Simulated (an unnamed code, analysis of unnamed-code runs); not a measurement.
# Preparing ScOF (P2_1/c) as a host crystal, part 2 of 3

Aim: the runs on the perfect crystal ScOF (P2_1/c) that a defect calculation needs first.

unnamed code; plane-wave PAW DFT, LDA; relaxation of the host's cell and atoms (the session's first sound run).

So far: The structure; Host cell relaxation; Primitive cell on a dense mesh.

## Step 4: Self-consistent run

This step: plane-wave PAW DFT, LDA; single point of the defect-free supercell, a test of its k-points (unnamed code).

System of this step: ScOF (P2_1/c). The cell holds 48 atoms: 16 Sc, 16 O and 16 F. Its edges and angles: a = 9.350 Å, b = 8.304 Å, c = 9.350 Å, α = 109.8°, β = 114.4°, γ = 108.8°.

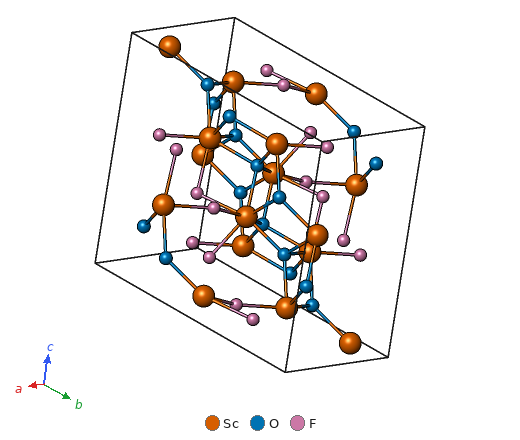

The cell of this step (scandium orange, oxygen blue, fluorine pink).

pristine.sampling/input.yaml

```yaml
crystal:
  lattice:
    - [-5.9865332989, 5.0668156861, 5.0906581149]
    - [4.1971440973, -5.0668156861, 5.0671011012]
    - [5.9865332989, 5.0668156861, -5.0906581149]
  atoms:
    - { symbol: Sc, position: [0.3795001974, 0.4903600194, 0.5816450374] }
    - { symbol: Sc, position: [0.3795001974, 0.9903600194, 0.0816450374] }
    - { symbol: Sc, position: [0.8795001974, 0.4903600194, 0.0816450374] }
    - { symbol: Sc, position: [0.8795001974, 0.9903600194, 0.5816450374] }
    - { symbol: Sc, position: [0.091285018, 0.2596399806, 0.139140178] }
    - { symbol: Sc, position: [0.091285018, 0.7596399806, 0.639140178] }
    - { symbol: Sc, position: [0.591285018, 0.2596399806, 0.639140178] }
    - { symbol: Sc, position: [0.591285018, 0.7596399806, 0.139140178] }
    - { symbol: Sc, position: [0.1204998026, 0.0096399806, 0.4183549626] }
    - { symbol: Sc, position: [0.1204998026, 0.5096399806, 0.9183549626] }
    - { symbol: Sc, position: [0.6204998026, 0.0096399806, 0.9183549626] }
    - { symbol: Sc, position: [0.6204998026, 0.5096399806, 0.4183549626] }
    - { symbol: Sc, position: [0.408714982, 0.2403600194, 0.860859822] }
    - { symbol: Sc, position: [0.408714982, 0.7403600194, 0.360859822] }
    - { symbol: Sc, position: [0.908714982, 0.2403600194, 0.360859822] }
    - { symbol: Sc, position: [0.908714982, 0.7403600194, 0.860859822] }
    - { symbol: O, position: [0.3790860255, 0.2785536709, 0.6457402293] }
    - { symbol: O, position: [0.3790860255, 0.7785536709, 0.1457402293] }
    - { symbol: O, position: [0.8790860255, 0.2785536709, 0.1457402293] }
    - { symbol: O, position: [0.8790860255, 0.7785536709, 0.6457402293] }
    - { symbol: O, position: [0.3671865584, 0.4714463291, 0.3505323546] }
    - { symbol: O, position: [0.3671865584, 0.9714463291, 0.8505323546] }
    - { symbol: O, position: [0.8671865584, 0.4714463291, 0.8505323546] }
    - { symbol: O, position: [0.8671865584, 0.9714463291, 0.3505323546] }
    - { symbol: O, position: [0.1209139745, 0.2214463291, 0.3542597707] }
    - { symbol: O, position: [0.1209139745, 0.7214463291, 0.8542597707] }
    - { symbol: O, position: [0.6209139745, 0.2214463291, 0.8542597707] }
    - { symbol: O, position: [0.6209139745, 0.7214463291, 0.3542597707] }
    - { symbol: O, position: [0.1328134416, 0.0285536709, 0.6494676454] }
    - { symbol: O, position: [0.1328134416, 0.5285536709, 0.1494676454] }
    - { symbol: O, position: [0.6328134416, 0.0285536709, 0.1494676454] }
    - { symbol: O, position: [0.6328134416, 0.5285536709, 0.6494676454] }
    - { symbol: F, position: [0.4915377652, 0.3001339454, 0.1342960322] }
    - { symbol: F, position: [0.4915377652, 0.8001339454, 0.6342960322] }
    - { symbol: F, position: [0.9915377652, 0.3001339454, 0.6342960322] }
    - { symbol: F, position: [0.9915377652, 0.8001339454, 0.1342960322] }
    - { symbol: F, position: [0.3341620868, 0.4498660546, 0.9414038198] }
    - { symbol: F, position: [0.3341620868, 0.9498660546, 0.4414038198] }
    - { symbol: F, position: [0.8341620868, 0.4498660546, 0.4414038198] }
    - { symbol: F, position: [0.8341620868, 0.9498660546, 0.9414038198] }
    - { symbol: F, position: [0.0084622348, 0.1998660546, 0.8657039678] }
    - { symbol: F, position: [0.0084622348, 0.6998660546, 0.3657039678] }
    - { symbol: F, position: [0.5084622348, 0.1998660546, 0.3657039678] }
    - { symbol: F, position: [0.5084622348, 0.6998660546, 0.8657039678] }
    - { symbol: F, position: [0.1658379132, 0.0501339454, 0.0585961802] }
    - { symbol: F, position: [0.1658379132, 0.5501339454, 0.5585961802] }
    - { symbol: F, position: [0.6658379132, 0.0501339454, 0.5585961802] }
    - { symbol: F, position: [0.6658379132, 0.5501339454, 0.0585961802] }
basis:
  ecutwfc: 420
  xc_grid: 2
hamiltonian:
  xc: lda
kpoints:
  mp_grid: { grid: [1, 1, 1] }
scf:
  occupations: { method: fermi_dirac, width: 0.01 }
  max_iter: 80
```

On the command line:

```console
dft run input.yaml --threads 4 --pin off --max-ram 7536MiB --backend cpu --events-out ev --progress --plain --runs-dir out
```

Numbers of over 12 decimals in the logs are rounded to 6 here.

The log of the run:

```text
[...]
Crystal: 48 atoms, lattice volume = 523.915 Å³
Basis set: ecut = 420 eV, 10199 PW (Γ), exchange–correlation on 128×120×128 points (8 copies of the dense FFT grid, shifted against one another)
Bands: 240, of which v1, the nominal top of the filled ones, is band 192 counted from 1 (191 counted from 0)
Symmetry: 16 space group operations
[...]
k-points: 1
[...]
SCF iter   1: F=—  HF=-55110.352706 eV  |F-HF|=—  |Δ(HF+E_count)|=         —  Δρ=2.09e-2  dr2=1.87e0  ethr=1.77e-3  ⟨swp⟩=5.0  Hψ=857  notcnv=0  defer=20
[...]
SCF iter   8: F=-55109.862880 eV  HF=-55109.862880 eV  |F-HF|=3.19e-9  |Δ(HF+E_count)|=   7.21e-8  Δρ=2.90e-6  dr2=4.00e-8  ethr=1.36e-10  ⟨swp⟩=2.0  Hψ=418  notcnv=0
SCF 1 converged in 8 iterations: F = -55109.862880 eV  dr2 = 4.00e-8
[...]
SCF converged after 8 iterations
Free energy (F): -55109.862880 eV
[...]
Internal energy: -55109.862880 eV  (E = F + TS)
E sigma→0 (E₀):  -55109.862880 eV
Fermi energy:    9.984855 eV
[...]
```

Elapsed: 1.9 s, on 4 threads of Intel Xeon Platinum 8488C (Sapphire Rapids), shared host; peak memory 0.73 GiB; 6.4 s of CPU time.

This step gave:

```
energy over dense mesh : 0.003035 eV/atom
```

## Step 5: Defect free supercell relaxed from its symmetric sites

This cell, the one that will hold the defects, is built from the relaxed host. Its coarser k-points can move the atoms a little, so it is relaxed from the symmetric sites, as the reference for the test of stability.

This step: plane-wave PAW DFT, LDA; relaxation of the defect-free supercell from its symmetric sites (unnamed code).

pristine.symmetric/input.yaml, as its differences from pristine.sampling/input.yaml of step 4:

```diff
@@ -64 +64,12 @@
   max_iter: 80
+output:
+  forces: true
+relax:
+  f_tol: 0.01
+  max_steps: 60
+  escape_saddle: false
+checkpoint:
+  write: "../pristine.symmetric.run"
+  compress: false
+  write_wavefunctions: false
+  write_every: 100000
```

The log of the run:

```text
[...]
Crystal: 48 atoms, lattice volume = 523.915 Å³
Basis set: ecut = 420 eV, 10199 PW (Γ), exchange–correlation on 128×120×128 points (8 copies of the dense FFT grid, shifted against one another)
Bands: 240, of which v1, the nominal top of the filled ones, is band 192 counted from 1 (191 counted from 0)
Symmetry: 16 space group operations
[...]
k-points: 1
[...]
SCF iter   1: F=—  HF=-55110.352706 eV  |F-HF|=—  |Δ(HF+E_count)|=         —  Δρ=2.09e-2  dr2=1.87e0  ethr=1.77e-3  ⟨swp⟩=5.0  Hψ=857  notcnv=0  defer=20
[...]
SCF iter   7: F=-55109.862880 eV  HF=-55109.862880 eV  |F-HF|=1.21e-7  |Δ(HF+E_count)|=   1.72e-6  Δρ=1.07e-5  dr2=9.65e-7  ethr=6.51e-10  ⟨swp⟩=2.0  Hψ=867  notcnv=0
SCF 1 converged in 7 iterations: F = -55109.862880 eV  dr2 = 9.65e-7
[...]
relax step   1: F+E_penalty+E_count = -55109.86287967 eV  Δ(F+E_penalty+E_count) = +0.000e0 eV  max|allowed force component| = 2.779e-2 eV/Å  Δτ_max = 0.0000 Å  (7 SCF iters, dr2 threshold 2.50e-6 eV, accepted)
[...]
relax step   2: F+E_penalty+E_count = -55109.86478957 eV  Δ(F+E_penalty+E_count) = -1.910e-3 eV  max|allowed force component| = 1.619e-2 eV/Å  Δτ_max = 0.0043 Å  (5 SCF iters, accepted)
relax step   3: F+E_penalty+E_count = -55109.86705301 eV  Δ(F+E_penalty+E_count) = -2.263e-3 eV  max|allowed force component| = 1.024e-2 eV/Å  Δτ_max = 0.0122 Å  (6 SCF iters, accepted)
relax step   4: F+E_penalty+E_count = -55109.86768099 eV  Δ(F+E_penalty+E_count) = -6.280e-4 eV  max|allowed force component| = 1.356e-2 eV/Å  Δτ_max = 0.0139 Å  (6 SCF iters, accepted)
SCF iter   1: F=—  HF=-55109.866674 eV  |F-HF|=—  |Δ(HF+E_count)|=         —  Δρ=2.37e-4  dr2=1.46e-4  ethr=3.59e-7  ⟨swp⟩=2.0  Hψ=421  notcnv=0  defer=39
[...]
SCF iter   5: F=-55109.867890 eV  HF=-55109.867890 eV  |F-HF|=4.74e-9  |Δ(HF+E_count)|=  7.86e-10  Δρ=2.05e-6  dr2=1.75e-8  ethr=2.60e-11  ⟨swp⟩=3.0  Hψ=628  notcnv=0
SCF 5 converged in 5 iterations: F = -55109.867890 eV  dr2 = 1.75e-8
relax step   5: F+E_penalty+E_count = -55109.86789017 eV  Δ(F+E_penalty+E_count) = -2.092e-4 eV  max|allowed force component| = 2.059e-3 eV/Å  Δτ_max = 0.0014 Å  (5 SCF iters, accepted)
SCF converged after 5 iterations
Free energy (F): -55109.867890 eV
[...]
Internal energy: -55109.867890 eV  (E = F + TS)
E sigma→0 (E₀):  -55109.867890 eV
Fermi energy:    9.994528 eV
[...]
--- Forces (eV/Å), atoms counted from 1 ---
  atom   1  Sc    -0.00205877    -0.00026502     0.00056390
  atom   2  Sc    -0.00205877    -0.00026502     0.00056390
  atom   3  Sc    -0.00205877    -0.00026502     0.00056390
  atom   4  Sc    -0.00205877    -0.00026502     0.00056390
  atom   5  Sc     0.00205877    -0.00026502    -0.00056390
  atom   6  Sc     0.00205877    -0.00026502    -0.00056390
  atom   7  Sc     0.00205877    -0.00026502    -0.00056390
  atom   8  Sc     0.00205877    -0.00026502    -0.00056390
  atom   9  Sc     0.00205877     0.00026502    -0.00056390
  atom  10  Sc     0.00205877     0.00026502    -0.00056390
  atom  11  Sc     0.00205877     0.00026502    -0.00056390
  atom  12  Sc     0.00205877     0.00026502    -0.00056390
  atom  13  Sc    -0.00205877     0.00026502     0.00056390
  atom  14  Sc    -0.00205877     0.00026502     0.00056390
  atom  15  Sc    -0.00205877     0.00026502     0.00056390
  atom  16  Sc    -0.00205877     0.00026502     0.00056390
  atom  17  O      0.00070673     0.00073649     0.00036483
  atom  18  O      0.00070673     0.00073649     0.00036483
  atom  19  O      0.00070673     0.00073649     0.00036483
  atom  20  O      0.00070673     0.00073649     0.00036483
  atom  21  O     -0.00070673     0.00073649    -0.00036483
  atom  22  O     -0.00070673     0.00073649    -0.00036483
  atom  23  O     -0.00070673     0.00073649    -0.00036483
  atom  24  O     -0.00070673     0.00073649    -0.00036483
  atom  25  O     -0.00070673    -0.00073649    -0.00036483
  atom  26  O     -0.00070673    -0.00073649    -0.00036483
  atom  27  O     -0.00070673    -0.00073649    -0.00036483
  atom  28  O     -0.00070673    -0.00073649    -0.00036483
  atom  29  O      0.00070673    -0.00073649     0.00036483
  atom  30  O      0.00070673    -0.00073649     0.00036483
  atom  31  O      0.00070673    -0.00073649     0.00036483
  atom  32  O      0.00070673    -0.00073649     0.00036483
  atom  33  F     -0.00051340     0.00030685    -0.00039934
  atom  34  F     -0.00051340     0.00030685    -0.00039934
  atom  35  F     -0.00051340     0.00030685    -0.00039934
  atom  36  F     -0.00051340     0.00030685    -0.00039934
  atom  37  F      0.00051340     0.00030685     0.00039934
  atom  38  F      0.00051340     0.00030685     0.00039934
  atom  39  F      0.00051340     0.00030685     0.00039934
  atom  40  F      0.00051340     0.00030685     0.00039934
  atom  41  F      0.00051340    -0.00030685     0.00039934
  atom  42  F      0.00051340    -0.00030685     0.00039934
  atom  43  F      0.00051340    -0.00030685     0.00039934
  atom  44  F      0.00051340    -0.00030685     0.00039934
  atom  45  F     -0.00051340    -0.00030685    -0.00039934
  atom  46  F     -0.00051340    -0.00030685    -0.00039934
  atom  47  F     -0.00051340    -0.00030685    -0.00039934
  atom  48  F     -0.00051340    -0.00030685    -0.00039934
  max |Σ_I F_I| component: 9.76e-19 eV/Å
--- Relaxed structure (5 steps of the walk, 5 accepted, 0 SCFs on fresh bases) ---
  F+E_penalty+E_count = -55109.86789017 eV   max|allowed force component| = 2.059e-3 eV/Å
  atoms:
    - { symbol: Sc, position: [0.379390, 0.490492, 0.581685] }
    - { symbol: Sc, position: [0.379390, 0.990492, 0.081685] }
    - { symbol: Sc, position: [0.879390, 0.490492, 0.081685] }
    - { symbol: Sc, position: [0.879390, 0.990492, 0.581685] }
    - { symbol: Sc, position: [0.091194, 0.259508, 0.138898] }
    - { symbol: Sc, position: [0.091194, 0.759508, 0.638898] }
    - { symbol: Sc, position: [0.591194, 0.259508, 0.638898] }
    - { symbol: Sc, position: [0.591194, 0.759508, 0.138898] }
    - { symbol: Sc, position: [0.120610, 0.009508, 0.418315] }
    - { symbol: Sc, position: [0.120610, 0.509508, 0.918315] }
    - { symbol: Sc, position: [0.620610, 0.009508, 0.918315] }
    - { symbol: Sc, position: [0.620610, 0.509508, 0.418315] }
    - { symbol: Sc, position: [0.408806, 0.240492, 0.861102] }
    - { symbol: Sc, position: [0.408806, 0.740492, 0.361102] }
    - { symbol: Sc, position: [0.908806, 0.240492, 0.361102] }
    - { symbol: Sc, position: [0.908806, 0.740492, 0.861102] }
    - { symbol: O, position: [0.379292, 0.278989, 0.646063] }
    - { symbol: O, position: [0.379292, 0.778989, 0.146063] }
    - { symbol: O, position: [0.879292, 0.278989, 0.146063] }
    - { symbol: O, position: [0.879292, 0.778989, 0.646063] }
    - { symbol: O, position: [0.367074, 0.471011, 0.350304] }
    - { symbol: O, position: [0.367074, 0.971011, 0.850304] }
    - { symbol: O, position: [0.867074, 0.471011, 0.850304] }
    - { symbol: O, position: [0.867074, 0.971011, 0.350304] }
    - { symbol: O, position: [0.120708, 0.221011, 0.353937] }
    - { symbol: O, position: [0.120708, 0.721011, 0.853937] }
    - { symbol: O, position: [0.620708, 0.221011, 0.853937] }
    - { symbol: O, position: [0.620708, 0.721011, 0.353937] }
    - { symbol: O, position: [0.132926, 0.028989, 0.649696] }
    - { symbol: O, position: [0.132926, 0.528989, 0.149696] }
    - { symbol: O, position: [0.632926, 0.028989, 0.149696] }
    - { symbol: O, position: [0.632926, 0.528989, 0.649696] }
    - { symbol: F, position: [0.487772, 0.298840, 0.133102] }
    - { symbol: F, position: [0.487772, 0.798840, 0.633102] }
    - { symbol: F, position: [0.987772, 0.298840, 0.633102] }
    - { symbol: F, position: [0.987772, 0.798840, 0.133102] }
    - { symbol: F, position: [0.334262, 0.451160, 0.938932] }
    - { symbol: F, position: [0.334262, 0.951160, 0.438932] }
    - { symbol: F, position: [0.834262, 0.451160, 0.438932] }
    - { symbol: F, position: [0.834262, 0.951160, 0.938932] }
    - { symbol: F, position: [0.012228, 0.201160, 0.866898] }
    - { symbol: F, position: [0.012228, 0.701160, 0.366898] }
    - { symbol: F, position: [0.512228, 0.201160, 0.366898] }
    - { symbol: F, position: [0.512228, 0.701160, 0.866898] }
    - { symbol: F, position: [0.165738, 0.048840, 0.061068] }
    - { symbol: F, position: [0.165738, 0.548840, 0.561068] }
    - { symbol: F, position: [0.665738, 0.048840, 0.561068] }
    - { symbol: F, position: [0.665738, 0.548840, 0.061068] }
```

The job ended after 7.5 s (4 threads; peak memory 0.77 GiB).

Relaxation path:

| step | energy less that of the first step (eV) | largest force component (eV/Å) |
| --- | --- | --- |
| 1 | 0.0000 | 0.0278 |
| 2 | -0.0019 | 0.0162 |
| 3 | -0.0042 | 0.0102 |
| 4 | -0.0048 | 0.0136 |
| 5 | -0.0050 | 0.0021 |

The run keeps the 16 symmetry operations that it works with, so distortions that break them were not tested.

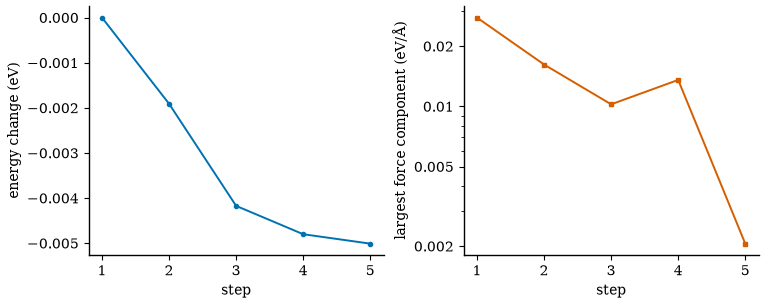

Energy and largest force along the relaxation.

The atoms that moved most (Å):

| atom | dx | dy | dz | length |
| --- | --- | --- | --- | --- |
| F39 | -0.010 | -0.019 | 0.020 | 0.029 |
| F40 | -0.010 | -0.019 | 0.020 | 0.029 |
| F38 | -0.010 | -0.019 | 0.020 | 0.029 |
| F46 | 0.010 | 0.019 | -0.020 | 0.029 |
| F33 | 0.010 | -0.019 | -0.020 | 0.029 |
| F47 | 0.010 | 0.019 | -0.020 | 0.029 |
| F44 | -0.010 | 0.019 | 0.020 | 0.029 |
| F34 | 0.010 | -0.019 | -0.020 | 0.029 |

From the first step to the last the energy fell by 0.005 eV, and the largest move was 0.029 Å (F39 and 15 other atoms alike).

(Continued in part 3 of 3.)

[Logs are printed without paths, hosts, clocks, repeated set-up lines and the standing remarks that a program may print on its own settings, such as how far it seeks lower states.]

[Hosts, paths, dates, database ids (printed as entryN), source tags and the programs' standing remarks are cut or masked in the printed files.]

[Runs of the host that timed out are not shown.]

[For some hosts the program warned that the k-mesh of the response run may be too coarse for force constants and the static dielectric constant; such warnings are not always shown.]
